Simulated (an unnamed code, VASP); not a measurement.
# BH3O3 in two plane-wave programs, part 2 of 2

One calculation is typed for both programs; each brings its own data sets and cutoff. How far apart do they land?  The cell is taken from a series of runs on this material, whose earlier steps may have relaxed or scaled it; both programs get it as it stands.

VASP 6.6.1 and the unnamed code.

So far: Starting point; the unnamed code: relaxation, PBE with D3(BJ).

## Step 3: VASP: single point, PBE with D3(BJ)

Level of this step: PBE with D3(BJ); plane waves and PAW (O, B, H) (VASP).

The same cell, functional, mesh and smearing now go to VASP, with its own data sets and cutoff.

Lines of VASP's logs that name or quote its potential files are left out.

INCAR

```
SYSTEM = BH3O3
PREC = Accurate
ENCUT = 520
EDIFF = 1E-06
NELM = 120
ISMEAR = -1
SIGMA = 0.05
LREAL = .FALSE.
ALGO = Normal
GGA = PE
IVDW = 12
NBANDS = 68
LORBIT = 11
LWAVE = .FALSE.
LCHARG = .FALSE.
ISIF = 2
LASPH = .TRUE.
GGA_COMPAT = .FALSE.
EFERMI = MIDGAP
KPAR = 4
```

POSCAR

```
BH3O3
1.0
    6.5700000000      0.0000000000      0.0000000000
    1.6732480000      6.8485580000      0.0000000000
    1.3657310000      3.2950070000      6.0811360000
O B H
12 4 12
Direct
    0.2499999427      0.1250000110      0.3329999526
    0.7499999192      0.8750000682      0.6669998829
    0.2500000037      0.1249999757      0.6649999276
    0.7500000475      0.8749999574      0.3349999079
    0.2499999560      0.4580000284      0.3319999750
    0.7499998918      0.5419999716      0.6680000250
    0.2500000200      0.3470000936      0.8889998513
    0.7499999940      0.6529999855      0.1109999842
    0.2499999121      0.6810000551      0.5549999211
    0.7499999497      0.3190000241      0.4449999145
    0.2500000163      0.6810000295      0.8879998737
    0.7499999977      0.3190000496      0.1119999618
    0.2500000269      0.2360000699      0.4449999145
    0.7499999871      0.7640000092      0.5549999211
    0.2500000353      0.5690000715      0.7779998671
    0.7499999788      0.4310000076      0.2219999684
    0.2500000690      0.2359999397      0.1109999842
    0.7499999822      0.7639999934      0.8889998513
    0.2499999586      0.2360000054      0.7739999566
    0.7499998892      0.7639999946      0.2260000434
    0.2499999274      0.9030000330      0.4439999369
    0.7499999344      0.0970000461      0.5559998987
    0.2499999481      0.5689999121      0.4410000039
    0.7499999369      0.4309999419      0.5589999961
    0.2499999225      0.9030000172      0.7779998671
    0.7499999393      0.0970000619      0.2219999684
    0.2500000163      0.5689999766      0.1119999618
    0.7500000349      0.4309999565      0.8879998737
```

KPOINTS

```
Automatic mesh
0
Gamma
3 3 3
0 0 0
```

Potentials, in the order of the species: O, B and H (PBE family, release 64).

The run is started by

```
$ mpirun -np 4 vasp_std
```

Numbers of over 12 decimals in the logs are rounded to 6 here.

Output:

```text
[banner, memory and clock lines left out]
running    4 mpi-ranks, on    1 nodes
 distrk:  each k-point on    1 cores,    4 groups
 distr:  one band on    1 cores,    1 groups

 POSCAR found type information on POSCAR O B H
 POSCAR found :  3 types and      28 ions
|                                                                             |
|               ----> ADVICE to this user running VASP <----                  |
|                                                                             |
|     You have a (more or less) 'large supercell' and for larger cells it     |
|     might be more efficient to use real-space projection operators.         |
|     Therefore, try LREAL= Auto in the INCAR file.                           |
|     Mind: For very accurate calculation, you might also keep the            |
|     reciprocal projection scheme (i.e. LREAL=.FALSE.).                      |
|                                                                             |

 LDA part: xc-table for (Slater+PW92), standard interpolation
 POSCAR, INCAR and KPOINTS ok, starting setup
 FFT: planning ... GRIDC
 FFT: planning ... GRID_SOFT
 FFT: planning ... GRID
 WAVECAR not read
 entering main loop
       N       E                     dE             d eps       ncg     rms          rms(c)
DAV:   1     0.592471984978E+03    0.59247E+03   -0.48679E+04  1904   0.128E+03
DAV:   2    -0.122304133188E+03   -0.71478E+03   -0.68899E+03  2424   0.303E+02
DAV:   3    -0.176549289791E+03   -0.54245E+02   -0.53826E+02  2336   0.871E+01
DAV:   4    -0.177352682864E+03   -0.80339E+00   -0.80080E+00  2384   0.116E+01
DAV:   5    -0.177367696544E+03   -0.15014E-01   -0.14996E-01  2324   0.151E+00    0.228E+01
DAV:   6    -0.164501953395E+03    0.12866E+02   -0.39857E+01  2168   0.250E+01    0.822E+00
DAV:   7    -0.164229864066E+03    0.27209E+00   -0.16442E+00  2384   0.524E+00    0.499E+00
DAV:   8    -0.164171259368E+03    0.58605E-01   -0.49452E-01  2304   0.311E+00    0.750E-01
DAV:   9    -0.164174998700E+03   -0.37393E-02   -0.71535E-02  2208   0.111E+00    0.292E-01
DAV:  10    -0.164177167011E+03   -0.21683E-02   -0.44376E-03  2112   0.294E-01    0.130E-01
DAV:  11    -0.164177823023E+03   -0.65601E-03   -0.16782E-03  2080   0.193E-01    0.686E-02
DAV:  12    -0.164177692810E+03    0.13021E-03   -0.32833E-04  2248   0.920E-02    0.167E-02
DAV:  13    -0.164177668448E+03    0.24361E-04   -0.62021E-05  2208   0.325E-02    0.145E-02
DAV:  14    -0.164177658453E+03    0.99957E-05   -0.72867E-06  2184   0.204E-02    0.574E-03
DAV:  15    -0.164177657146E+03    0.13066E-05   -0.52009E-06  2200   0.989E-03    0.265E-03
DAV:  16    -0.164177657213E+03   -0.66688E-07   -0.49700E-07  1664   0.368E-03
   1 F= -.16594166E+03 E0= -.16594166E+03  d E =-.861496E-22
```

Hardware: 4 MPI ranks of Intel Xeon 6975P-C (Granite Rapids), shared host.

OUTCAR, selected parts (step 3):

```text
ion  position               nearest neighbor table
   1  0.250  0.125  0.333-  17 1.36  21 1.36  13 1.36
   2  0.750  0.875  0.667-  18 1.36  22 1.36  14 1.36
   3  0.250  0.125  0.665-  13 1.34  19 1.34  25 1.36
   4  0.750  0.875  0.335-  20 1.34  14 1.34  26 1.36
   5  0.250  0.458  0.332-  23 1.34  27 1.34  13 1.36
   6  0.750  0.542  0.668-  28 1.34  24 1.34  14 1.36
   7  0.250  0.347  0.889-  15 1.36  17 1.36  19 1.38
   8  0.750  0.653  0.111-  16 1.36  18 1.36  20 1.38
   9  0.250  0.681  0.555-  21 1.36  15 1.36  23 1.38
  10  0.750  0.319  0.445-  22 1.36  16 1.36  24 1.38
  11  0.250  0.681  0.888-  15 1.36  25 1.36  27 1.37
  12  0.750  0.319  0.112-  16 1.36  26 1.36  28 1.37
  13  0.250  0.236  0.445-   3 1.34   5 1.36   1 1.36
  14  0.750  0.764  0.555-   4 1.34   6 1.36   2 1.36
  15  0.250  0.569  0.778-   7 1.36  11 1.36   9 1.36
  16  0.750  0.431  0.222-   8 1.36  12 1.36  10 1.36
  17  0.250  0.236  0.111-   1 1.36   7 1.36
  18  0.750  0.764  0.889-   2 1.36   8 1.36
  19  0.250  0.236  0.774-   3 1.34   7 1.38
  20  0.750  0.764  0.226-   4 1.34   8 1.38
  21  0.250  0.903  0.444-   9 1.36   1 1.36
  22  0.750  0.097  0.556-   2 1.36  10 1.36
  23  0.250  0.569  0.441-   5 1.34   9 1.38
  24  0.750  0.431  0.559-   6 1.34  10 1.38
  25  0.250  0.903  0.778-  11 1.36   3 1.36
  26  0.750  0.097  0.222-  12 1.36   4 1.36
  27  0.250  0.569  0.112-   5 1.34  11 1.37
  28  0.750  0.431  0.888-   6 1.34  12 1.37

  LATTYP: Found a triclinic cell.
 ALAT       =    12.3426186550
 B/A-ratio  =     0.7012881595
 C/A-ratio  =     1.5112309861
 COS(alpha) =     0.0052299737
 COS(beta)  =     0.5433930702
 COS(gamma) =     0.8310030588

 Subroutine GETGRP returns: Found  2 space group operations
 (whereof  2 operations were pure point group operations)

The static configuration has the point symmetry S_2 .

 Found     14 irreducible k-points:

   k-points           NKPTS =     14   k-points in BZ     NKDIM =     14   number of bands    NBANDS=     68

   dimension x,y,z NGX =    50 NGY =   54 NGZ =   54
   dimension x,y,z NGXF=   100 NGYF=  108 NGZF=  108

   ENCUT  =  520.0 eV  38.22 Ry    6.18 a.u.  12.22 13.11 13.11*2*pi/ulx,y,z

   NELECT =      96.0000    total number of electrons

 k-points in reciprocal lattice and weights: Automatic mesh
   0.00000000  0.00000000  0.00000000       0.037
   0.33333333  0.00000000 -0.00000000       0.074
   0.00000000  0.33333333  0.00000000       0.074
   0.33333333  0.33333333 -0.00000000       0.074
  -0.33333333  0.33333333  0.00000000       0.074
   0.00000000  0.00000000  0.33333333       0.074
   0.33333333  0.00000000  0.33333333       0.074
  -0.33333333  0.00000000  0.33333333       0.074
   0.00000000  0.33333333  0.33333333       0.074
[...]
0.33333333 -0.33333333  0.33333333       0.074
  -0.33333333 -0.33333333  0.33333333       0.074

 average (electrostatic) potential at core
       1 -76.0018       2 -76.0018       3 -76.1796       4 -76.1797       5 -76.1979
       6 -76.1979       7 -75.9690       8 -75.9691       9 -75.9625      10 -75.9625
      11 -76.0074      12 -76.0074      13 -33.3524      14 -33.3524      15 -33.2431
      16 -33.2431      17 -37.6037      18 -37.6037      19 -37.6770      20 -37.6770
      21 -37.6065      22 -37.6065      23 -37.6877      24 -37.6876      25 -37.6948
      26 -37.6948      27 -37.6982      28 -37.6982

 E-fermi :   0.2917

 k-point     1 :       0.0000    0.0000    0.0000
  band No.  band energies     occupation
    ...
     44      -2.6679      2.00000
     45      -2.6136      2.00000
     46      -2.6002      2.00000
     47      -2.1758      2.00000
     48      -2.1633      2.00000
     49       2.7468      0.00000
     50       4.4779      0.00000
     51       5.7631      0.00000
     52       5.8446      0.00000
     53       5.8676      0.00000
    ...

 k-point     2 :       0.3333    0.0000   -0.0000
  band No.  band energies     occupation
    ...
     44      -2.7266      2.00000
     45      -2.6472      2.00000
     46      -2.6106      2.00000
     47      -2.1727      2.00000
     48      -2.1664      2.00000
     49       3.2416      0.00000
     50       4.1081      0.00000
     51       5.6053      0.00000
     52       5.6391      0.00000
     53       5.9966      0.00000
    ...

 k-point     3 :       0.0000    0.3333    0.0000
  band No.  band energies     occupation
    ...
     44      -2.8111      2.00000
     45      -2.7798      2.00000
     46      -2.6631      2.00000
     47      -2.6266      2.00000
     48      -2.5361      2.00000
     49       3.5864      0.00000
     50       4.9268      0.00000
     51       5.3407      0.00000
     52       5.9649      0.00000
     53       6.0299      0.00000
    ...

 Edisp (eV)   -1.76400

  Total      -2.16842   -25.16988   -25.43846    -6.13592     0.33477    -2.22051
  in kB     -12.69711  -147.38133  -148.95403   -35.92864     1.96025   -13.00209
  external pressure =     -103.01 kB  Pullay stress =        0.00 kB

  energy-cutoff  :      520.00
  volume of cell :      273.62
      direct lattice vectors                 reciprocal lattice vectors
     6.570000000  0.000000000  0.000000000     0.152207002 -0.037187399 -0.014033740
     1.673248000  6.848558000  0.000000000     0.000000000  0.146016139 -0.079117488
     1.365731000  3.295007000  6.081136000     0.000000000  0.000000000  0.164442959

 POSITION                                       TOTAL-FORCE (eV/Angst)
 -----------------------------------------------------------------------------------
      2.30644      1.95331      2.02502        -0.678029     -2.290115     -1.384458
      7.30253      8.19026      4.05612         0.678029      2.290115      1.384458
      2.75987      3.04725      4.04395         0.324356      0.198765      3.461350
      6.84911      7.09631      2.03718        -0.324356     -0.198765     -3.461350
      2.86227      4.23058      2.01894         0.538700      2.776118     -1.453889
      6.74671      5.91298      4.06220        -0.538700     -2.776118      1.453889
      3.43725      5.30571      5.40613        -0.444279     -2.494638      1.401649
      6.17173      4.83785      0.67501         0.444279      2.494638     -1.401649
      3.53996      6.49260      3.37503        -0.284054      0.016632     -2.854127
      6.06902      3.65097      2.70611         0.284054     -0.016632      2.854127
      3.99475      7.58983      5.40005         0.803878      2.569452      1.540610
      5.61423      2.55373      0.68109        -0.803878     -2.569452     -1.540610
      2.64514      3.08254      2.70611        -0.222957     -0.364897     -0.565028
      6.96384      7.06103      3.37503         0.222957      0.364897      0.565028
      3.65712      6.46034      4.73112         0.045838     -0.006868     -0.210164
      5.95186      3.68322      1.35001        -0.045838      0.006868      0.210164
      2.18898      1.98200      0.67501        -0.017491     -0.110618     -0.024037
      7.42000      8.16156      5.40613         0.017491      0.110618      0.024037
      3.09446      4.16659      4.70680        -0.027654     -0.150762      0.124649
      6.51452      5.97697      1.37434         0.027654      0.150762     -0.124649
      3.75983      7.64723      2.70002        -0.033348     -0.063272     -0.074137
      5.84915      2.49633      3.38111         0.033348      0.063272      0.074137
      3.19687      5.34993      2.68178         0.003731     -0.014473     -0.082960
      6.41211      4.79364      3.39936        -0.003731      0.014473      0.082960
      4.21598      8.74776      4.73112        -0.017981     -0.120903      0.097295
      5.39300      1.39580      1.35001         0.017981      0.120903     -0.097295
      2.74754      4.26587      0.68109         0.001640      0.080556     -0.032588
      6.86144      5.87769      5.40005        -0.001640     -0.080556      0.032588
 -----------------------------------------------------------------------------------
    total drift:                                0.004191      0.001267      0.005530

  FREE ENERGIE OF THE ION-ELECTRON SYSTEM (eV)
  ---------------------------------------------------
  free  energy   TOTEN  =      -165.9416594108 eV

  energy  without entropy=     -165.9416594108  energy(sigma->0) =     -165.94165941

 total charge
# of ion       s       p       d       tot
------------------------------------------
    1        1.543   3.591   0.000   5.133
    2        1.543   3.591   0.000   5.133
    3        1.544   3.603   0.000   5.147
    4        1.544   3.603   0.000   5.147
    5        1.543   3.598   0.000   5.140
    6        1.543   3.598   0.000   5.140
    7        1.543   3.589   0.000   5.132
    8        1.543   3.589   0.000   5.132
    9        1.543   3.587   0.000   5.130
   10        1.543   3.587   0.000   5.130
   11        1.543   3.592   0.000   5.135
   12        1.543   3.592   0.000   5.135
   13        0.756   1.522   0.000   2.278
   14        0.756   1.522   0.000   2.278
   15        0.752   1.508   0.000   2.260
   16        0.752   1.508   0.000   2.260
   17        0.367   0.051   0.000   0.418
   18        0.367   0.051   0.000   0.418
   19        0.365   0.049   0.000   0.414
   20        0.365   0.049   0.000   0.414
   21        0.367   0.051   0.000   0.418
   22        0.367   0.051   0.000   0.418
   23        0.365   0.049   0.000   0.414
   24        0.365   0.049   0.000   0.414
   25        0.366   0.050   0.000   0.416
   26        0.366   0.050   0.000   0.416
   27        0.367   0.051   0.000   0.417
   28        0.367   0.051   0.000   0.417
--------------------------------------------------
tot         25.924  49.782   0.000  75.706

[... 3 further parts left out ...]
```

The run ends at a pressure of -10.30 GPa, with forces up to 3.5 eV/Å.

## Step 4: Differences

Known differences besides the PAW data sets themselves: the cutoff is 420 eV in the unnamed code and 520 eV in VASP. Total energies have different zeros and are not compared.

Forces on 10 of the 28 atoms, picked by the larger force of the two programs (eV/Å; atoms numbered as in POSCAR):

| atom | unnamed code x, y, z | VASP x, y, z |
| --- | --- | --- |
| O3 | 0.319, 0.203, 3.395 | 0.324, 0.199, 3.461 |
| O4 | -0.319, -0.203, -3.395 | -0.324, -0.199, -3.461 |
| O5 | 0.528, 2.720, -1.418 | 0.539, 2.776, -1.454 |
| O6 | -0.528, -2.720, 1.418 | -0.539, -2.776, 1.454 |
| O7 | -0.433, -2.435, 1.368 | -0.444, -2.495, 1.402 |
| O8 | 0.433, 2.435, -1.368 | 0.444, 2.495, -1.402 |
| O9 | -0.277, 0.016, -2.783 | -0.284, 0.017, -2.854 |
| O10 | 0.277, -0.016, 2.783 | 0.284, -0.017, 2.854 |
| O11 | 0.786, 2.513, 1.506 | 0.804, 2.569, 1.541 |
| O12 | -0.786, -2.513, -1.506 | -0.804, -2.569, -1.541 |

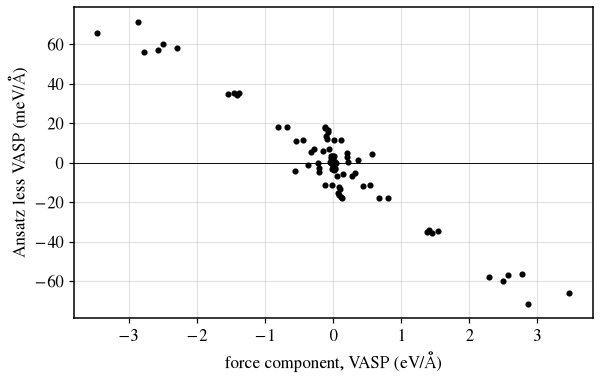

Difference of the force components against their size.

The forces differ by 27 meV/Å r.m.s., which is 2.3 % of the r.m.s. force of 1.16 eV/Å (both taken over all components).

## Step 5: Results

| Property | Result |
| --- | --- |
| r.m.s. force difference (single point, PBE with D3(BJ)) | 2.3 % of the r.m.s. force |

What this shows: The r.m.s. force difference is 2.3 % of the r.m.s. force (single point, PBE with D3(BJ)), within the 3 % picked in this series as the mark of a large difference. 1 further run on this material is not shown. Differences of this kind measure data sets and numerical settings, not the functional's error against experiment.

[Lines on the potential files, build, host, timing and source positions are cut from VASP's logs without a mark.]

[Logs are printed without paths, hosts, clocks, repeated set-up lines and the standing remarks that a program may print on its own settings, such as how far it seeks lower states.]

[Hosts, paths, dates, database ids (printed as entryN), source tags and the programs' standing remarks are cut or masked in the printed files.]
